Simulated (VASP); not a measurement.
# Electronic density of states of Sr₃V₂O₈

Sr₃V₂O₈ (space group R3̄m, No. 166), a = 5.631 Å and c = 20.206 Å. Calculated in VASP with the rev-vdW-DF2+U functional (6 × 6 × 6 k-points). An effective U acts on V d (3 eV). The curves are smoothed (Gaussian, σ = 0.1 eV). Projections count the spheres around the atoms, so they don't add up to the total; percentages are shares of the projected part. Zero is the top of the valence band.

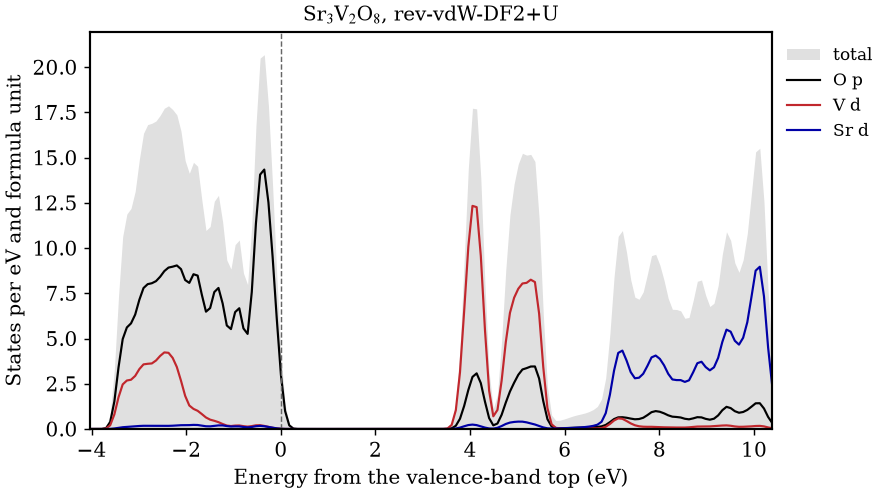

**How wide is the gap?** About 3.8 eV.

**What are the lowest empty states made of?** Mainly V d (73 %) with O p (21 %), counted over 1.5 eV from the edge.

**Which shell makes up most of the top of the valence band?** Nearly all O p (94 %), counted over the uppermost 1 eV.

**Where in the plot is the highest peak of filled states, and what makes it?** Near −0.4 eV; nearly all O p (96 %).

Measured cost: 7.6 min on 8 MPI ranks of Intel Xeon Platinum 8488C (Sapphire Rapids), shared host (VASP, SCF and DOS, rev-vdW-DF2+U, spin-polarised, Sr3V2O8, 13 atoms, k-mesh 6×6×6, cutoff 520 eV).
